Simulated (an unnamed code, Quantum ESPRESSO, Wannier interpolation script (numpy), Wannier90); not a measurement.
# SiOs: spin Hall conductivity from Wannier functions

How well does SiOs turn a charge current into a spin current?

Main program and level: unnamed code; PBE, plane waves, spinors with spin–orbit coupling; Wannier interpolation.

## (1) Starting point

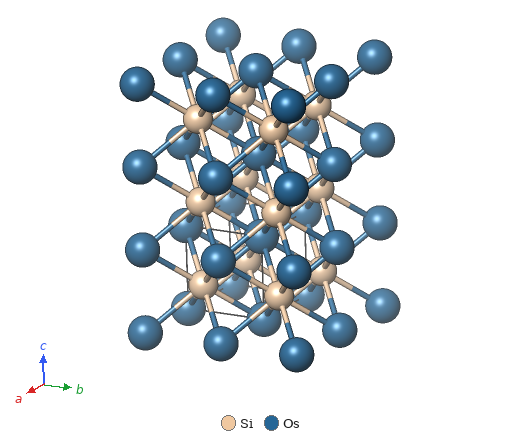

The cell as given, slightly off an axis (silicon light orange, osmium blue). 2×2×3 cells are drawn. Some periodic images of atoms are drawn too.

The cell is taken from the Materials Project. The cell comes from a database of computed structures and need not be a phase that has been made.

## (2) SCF on spinors

Without spin–orbit coupling the spin Hall conductivity of a non-magnetic crystal vanishes, so the run uses two-component states. It also sets the energy scale for the windows of the Wannier step. A path through the zone is solved too, as a test for the model.

Input file input.yaml:

```yaml
crystal:
  lattice:
    - [2.937789, 0.0, 0.0]
    - [0.0, 2.937789, 0.0]
    - [0.0, 0.0, 2.937789]
  atoms:
    - { symbol: Si, position: [0.5, 0.5, 0.5] }
    - { symbol: Os, position: [0.0, 0.0, 0.0] }
kpoints:
  mp_grid: { grid: [7, 7, 7] }
  band_path:
    path:
      - [0.0, 0.0, 0.0]
      - [0.0, 0.5, 0.0]
      - [0.5, 0.5, 0.0]
      - [0.0, 0.0, 0.0]
      - [0.5, 0.5, 0.5]
      - [0.0, 0.5, 0.0]
    npoints: 15
scf:
  occupations: { method: fermi_dirac, width: 0.05 }
  n_extra_bands: 16
  max_iter: 120
hamiltonian:
  xc: pbe
magnetization:
  noncollinear: true
  spin_orbit: true
output:
  write_bands: true
  eigenvalues: true
checkpoint:
  write: ck
basis:
  ecutwfc: "500 eV"
```

Run with:

```sh
dft run input.yaml --threads 2 --pin off --max-ram 6144MiB --backend cpu --events-out ev --progress --plain --runs-dir out
```

Numbers of over 12 decimals in the logs are rounded to 6 here.

The log of the run:

```text
scf.n_extra_bands = 16 over 20 filled bands (N_el = 20.0): the run solves 36 bands
Engine: dft, aarch64-unknown-linux-gnu
Pseudopotentials: kind: paw_fr
Pseudopotential: Si, paw_fr, valence charge 4, recommended cutoff 420 eV (normal), Si.paw#standard-fr
Pseudopotential: Os, paw_fr, valence charge 16, recommended cutoff 420 eV (normal), Os.paw#standard-fr
Functional definition: PBE
  parameter kappa = 0.804
  parameter beta = 0.066725
  exchange = pbe_x(kappa = kappa, mu = beta*pi^2/3)
  correlation = pbe_c(beta = beta)
non-collinear run that drives no moment, with spin-orbit: no starting moment large enough to seed its density (crystal.atoms[].spin), no starting occupations that ask for one, no magnetisation constraint and no magnetic field, so the semilocal B_xc is pinned to zero
Crystal: 2 atoms, lattice volume = 25.355 Å³
Basis set: ecut = 500 eV, 619 PW (Γ)
Bands: 36, of which v1, the nominal top of the filled ones, is band 20 counted from 1 (19 counted from 0)
Symmetry: 48 space group operations + 48 with time reversal
Magnetic group: BNS 221.93 (UNI 1595), of the structure as read, at distance tolerance 2.9e-5 Å
k-points: 20 of 343
Projection manifold: j_resolved (fully-relativistic pseudo-atomic orbitals)
Non-local potential: Si, projectors of the file, l = 0: 2, l = 1: 4, l = 2: 4
Non-local potential: Os, projectors of the file, l = 0: 3, l = 1: 4, l = 2: 4, l = 3: 2
PAW form: soft (Blöchl's): semilocal exchange-correlation on the pseudo side does not see the compensation charge
PAW one-centre angular grid: Si, 110 points (default); XC on 64 Gauss nodes
PAW one-centre angular grid: Os, 590 points (default); XC on 64 Gauss nodes
Initial density: superposition of atomic densities (chi_scale 0.1, normalization cell, long waves kept (reshape's long-wave potential 0.00 eV rms))
Initial wavefunctions: pseudopotential atomic-orbital guess
Functional: x = pbe(κ = 0.804, μ = 0.219515), c = pbe(β = 0.066725)
SCF iter   1: F=—  HF=-12050.331966 eV  |F-HF|=—  |Δ(HF+E_count)|=         —  Δρ=5.09e-2  dr2=3.98e-1  dr2_m=0.00e0 (ungated)  ethr=3.10e-3  |M|=0.00e0 ∫|m|=0.00e0 μB  |m|>n=0.0e0 m-floor=0.0e0 τ_xc=0.0e0  β_m=0.30  ⟨swp⟩=5.6  Hψ=1968  notcnv=0  defer=58
preconditioner: auto → none  [metal: Δε(μ)=0.013 eV  Ē_g=13.585 eV  σ=0.050 eV  W_gap=0.07  n_scr=6 (ndim 8)  ℏωp=25.5 eV  f_vac=0.000  D(μ)=0.93/eV (n_scr^D=6)  sad-step TF]
SCF iter   2: F=—  HF=-12050.272355 eV  |F-HF|=—  |Δ(HF+E_count)|=   5.96e-2  Δρ=3.67e-2  dr2=1.89e-1  dr2_m=0.00e0 (ungated)  ethr=1.99e-3  |M|=0.00e0 ∫|m|=0.00e0 μB  |m|>n=0.0e0 m-floor=0.0e0 τ_xc=0.0e0  β_m=0.63  ⟨swp⟩=1.4  Hψ=449  notcnv=0  defer=88
SCF iter   3: F=—  HF=-12050.234594 eV  |F-HF|=—  |Δ(HF+E_count)|=   3.78e-2  Δρ=1.19e-2  dr2=5.24e-2  dr2_m=0.00e0 (ungated)  ethr=9.45e-4  |M|=0.00e0 ∫|m|=0.00e0 μB  |m|>n=0.0e0 m-floor=0.0e0 τ_xc=0.0e0  β_m=0.52  ⟨swp⟩=2.0  Hψ=456  notcnv=0  defer=152
SCF iter   4: F=—  HF=-12050.222350 eV  |F-HF|=—  |Δ(HF+E_count)|=   1.22e-2  Δρ=1.76e-3  dr2=3.48e-4  dr2_m=0.00e0 (ungated)  ethr=2.62e-4  |M|=0.00e0 ∫|m|=0.00e0 μB  |m|>n=0.0e0 m-floor=0.0e0 τ_xc=0.0e0  β_m=0.68  ⟨swp⟩=2.1  Hψ=433  notcnv=0  defer=184
SCF iter   5: F=—  HF=-12050.222210 eV  |F-HF|=—  |Δ(HF+E_count)|=   1.40e-4  Δρ=3.56e-4  dr2=3.97e-5  dr2_m=0.00e0 (ungated)  ethr=1.74e-6  |M|=0.00e0 ∫|m|=0.00e0 μB  |m|>n=0.0e0 m-floor=0.0e0 τ_xc=0.0e0  β_m=0.79  ⟨swp⟩=2.0  Hψ=449  notcnv=0  defer=184
SCF iter   6: F=—  HF=-12050.222205 eV  |F-HF|=—  |Δ(HF+E_count)|=   5.52e-6  Δρ=3.07e-5  dr2=1.69e-7  dr2_m=0.00e0 (ungated)  ethr=1.99e-7  |M|=0.00e0 ∫|m|=0.00e0 μB  |m|>n=0.0e0 m-floor=0.0e0 τ_xc=0.0e0  β_m=0.83  ⟨swp⟩=2.5  Hψ=413  notcnv=0  defer=184
SCF iter   7: F=-12050.222205 eV  HF=-12050.222205 eV  |F-HF|=1.33e-10  |Δ(HF+E_count)|=  6.89e-10  Δρ=2.68e-6  dr2=7.97e-10  dr2_m=0.00e0 (ungated)  ethr=5.00e-10  |M|=0.00e0 ∫|m|=0.00e0 μB  |m|>n=0.0e0 m-floor=0.0e0 τ_xc=0.0e0  ⟨swp⟩=7.6  Hψ=1552  notcnv=0
SCF 1 converged in 7 iterations: F = -12050.222205 eV  dr2 = 7.97e-10
  greatest PAW one-centre occupation: 1.000 electrons in one spin orbital (limit 2), on the Os atom at site 1 (counted from 0), in its partial waves of l = 0
NSCF: frozen V_eff on 76 k-points
SCF converged after 7 iterations
Magnetization: |M| = 0.0000 μB,  M = (+0.0000, +0.0000, +0.0000) μB
Absolute magnetization: 0.0000 μB (∫|m|)
  site 0: m = (+0.0000, +0.0000, +0.0000) μB, |m| = 0.0000 μB  (R = 1.05 Å)
  site 1: m = (+0.0000, +0.0000, +0.0000) μB, |m| = 0.0000 μB  (R = 1.05 Å)
Free energy (F): -12050.222205 eV
Harris-Foulkes:  -12050.222205 eV  (|F-HF|=1.33e-10)
Internal energy: -12050.216606 eV  (E = F + TS)
E sigma→0 (E₀):  -12050.219405 eV
Entropy (-TS):   -0.005599 eV (-2.799 meV/atom)
Fermi energy:    20.795000 eV
--- Per-component energies (eV) ---
  E_band       = -94.367126
  E_kinetic    = 612.341415
  E_local      = -1144.337582  (includes V_loc(G=0)·N_el)
  E_nonlocal   = 13.787465
  E_hartree    = 484.553290
  E_xc         = -325.613156
  E_vxc        = -335.968340  (∫ρ·V_xc dr)
  E_paw        = -9548.019150  (= ΣΔE_a)
  E_vpaw       = -209.297244  (= ΣTr[D̂ρ^β])
  E_aug_tail   = -0.000116  (compensation charges beyond the density's cutoff)
  E_ewald      = -2142.928773
  E_smearing   = -0.005599  (= −TS)
  E_closure    = 0.000000  (closes the sum)
  Σ components = -12050.222205   (vs F -12050.222205, Δ=0.00e0)
--- Band table (eV; the first three rows and the last of 20) ---
  k-point 0: bands = [... 16 lower, 20.0348, 20.0348, 20.7111, 20.7111, 22.4412, 22.4412, 23.2299, 23.2299, ... 12 higher]
  k-point 1: bands = [... 16 lower, 19.4230, 19.4230, 20.4211, 20.4211, 21.8645, 21.8645, 23.9298, 23.9298, ... 12 higher]
  k-point 2: bands = [... 16 lower, 18.2195, 18.2195, 20.5532, 20.5532, 21.3038, 21.3038, 26.0127, 26.0127, ... 12 higher]
  k-point 19: bands = [... 16 lower, 20.2351, 20.2351, 21.2303, 21.2303, 21.5797, 21.5797, 24.0335, 24.0335, ... 12 higher]
```

Wall time 5.3 s (2 threads of Arm Neoverse V2, shared host); peak memory 0.37 GiB; 10 s of CPU time.

This step gave:

```yaml
fermi_energy: 20.80 eV
```

The run, held to time reversal, converged; its Fermi energy lies at 20.80 eV on this program's zero.

## (3) The Wannier set

The dense sums are done on a tight-binding model made from this coarse mesh. The frozen window covers the Fermi energy, where the model has to be best; the outer window reaches high to give the trial orbitals states to project on.

Trial orbitals: Si 3s, Si 3p, Os 6s, Os 6p and Os 5d (26 spinor functions). The windows are counted from the Fermi energy of the run before: outer to 45.8 eV above it, frozen to 3.0 eV.

input.yaml, the sections that differ from step 2:

```yaml
kpoints:
  mp_grid: { grid: [7, 7, 7] }
checkpoint:
  read: ck
output:
  wannier:
    kmesh: [5, 5, 5]
    projections:
      - { species: Si, l: s, shell: 3 }
      - { species: Si, l: p, shell: 3 }
      - { species: Os, l: s, shell: 6 }
      - { species: Os, l: p, shell: 6 }
      - { species: Os, l: d, shell: 5 }
    seedname: w
    disentanglement: { window: [6.53, 66.55], frozen_window: [6.53, 23.8] }
# crystal, scf, hamiltonian, magnetization, basis: as in step 2
```

The log of the run:

```text
Os: the file doesn't list 6p, so it is added from the neutral free atom; the dataset's partial waves leave at most 5.1e-3 of an orbital's norm unspanned inside its sphere
[...]
Crystal: 2 atoms, lattice volume = 25.355 Å³
Basis set: ecut = 500 eV, 619 PW (Γ)
Bands: 36, of which v1, the nominal top of the filled ones, is band 20 counted from 1 (19 counted from 0)
Symmetry: 48 space group operations + 48 with time reversal
[...]
k-points: 20 of 343
Projection manifold: j_resolved (fully-relativistic pseudo-atomic orbitals)
[...]
Stability of the state it starts from, as read at its close in the noncollinear treatment: not read negative (Ritz values of 1 − χ₀K, real part plus size of imaginary part, from 1.0 to 1.2, by its mixing steps under the symmetry group of the SCF that read it)
[...]
iter 1 solved again at ethr=3.89e-7 eV; its pass at ethr=3.10e-3 eV (dr2=7.77e-5 eV) is discarded
SCF iter   1: F=—  HF=-12050.222205 eV  |F-HF|=—  |Δ(HF+E_count)|=         —  Δρ=2.73e-6  dr2=7.91e-10  dr2_m=0.00e0 (ungated)  ethr=3.89e-7  |M|=0.00e0 ∫|m|=0.00e0 μB  |m|>n=0.0e0 m-floor=0.0e0 τ_xc=0.0e0  β_m=0.30  ⟨swp⟩=3.1  Hψ=2926  notcnv=0
eigensolver tolerance schedule: the retry pair's looser diagonalisation over-reported the residual by 98214.46 of it (diagonalisation noise at an unbounded share of the residual, at the tolerance the schedule requests for it); recorded, not acted on — ethr = c·dr2/N_el stays at c = 1.0e-1
[...]
SCF iter   2: F=-12050.222205 eV  HF=-12050.222205 eV  |F-HF|=2.04e-10  |Δ(HF+E_count)|=   1.33e-7  Δρ=1.80e-6  dr2=2.64e-10  dr2_m=0.00e0 (ungated)  ethr=3.96e-12  |M|=0.00e0 ∫|m|=0.00e0 μB  |m|>n=0.0e0 m-floor=0.0e0 τ_xc=0.0e0  ⟨swp⟩=6.2  Hψ=1269  notcnv=0
SCF 1 converged in 2 iterations: F = -12050.222205 eV  dr2 = 2.64e-10
[...]
NSCF: frozen V_eff on 12 k-points
the Wannier pass solved 12 of the 125 points of its mesh, and has the states at the others by symmetry: states obtained by the crystal's operations at points that were solved too leave a residual of 5.46e-13 eV (read by the count's bands and the next), within 5.56e-6 eV
[...]
SCF converged after 2 iterations
Magnetization: |M| = 0.0000 μB,  M = (+0.0000, +0.0000, +0.0000) μB
Absolute magnetization: 0.0000 μB (∫|m|)
  site 0: m = (+0.0000, +0.0000, +0.0000) μB, |m| = 0.0000 μB  (R = 1.05 Å)
  site 1: m = (+0.0000, +0.0000, +0.0000) μB, |m| = 0.0000 μB  (R = 1.05 Å)
Free energy (F): -12050.222205 eV
[...]
Internal energy: -12050.216606 eV  (E = F + TS)
E sigma→0 (E₀):  -12050.219405 eV
Entropy (-TS):   -0.005598 eV (-2.799 meV/atom)
Fermi energy:    20.794992 eV
[...]
--- Band table (eV; the first three rows and the last of 20) ---
  k-point 0: bands = [... 16 lower, 20.0348, 20.0348, 20.7111, 20.7111, 22.4412, 22.4412, 23.2299, 23.2299, ... 12 higher]
  k-point 1: bands = [... 16 lower, 19.4230, 19.4230, 20.4211, 20.4211, 21.8645, 21.8645, 23.9298, 23.9298, ... 12 higher]
  k-point 2: bands = [... 16 lower, 18.2195, 18.2195, 20.5532, 20.5532, 21.3038, 21.3038, 26.0127, 26.0127, ... 12 higher]
  k-point 19: bands = [... 16 lower, 20.2351, 20.2351, 21.2303, 21.2303, 21.5797, 21.5797, 24.0335, 24.0335, ... 12 higher]
```

The job ended after 13 s (2 threads; peak memory 0.67 GiB).

The run wrote the overlaps, projections and energies for the next step.

(Part 1 of 2 ends here.)

[Logs and program files are shortened in this print: banners, set-up blocks, solver, clock and traceback lines can be left out without a mark of their own.]

[Logs are printed without paths, hosts, clocks, repeated set-up lines and the standing remarks that a program may print on its own settings, such as how far it seeks lower states.]

[Hosts, paths, dates, database ids (printed as entryN), source tags and the programs' standing remarks are cut or masked in the printed files.]

[Where a cell is said to come from a database of computed structures, the database is the Materials Project.]

[Lattice constants of own cells that a recipe calls measured were typed without a cited source.]

[This study's Quantum ESPRESSO runs used version 7.5.]
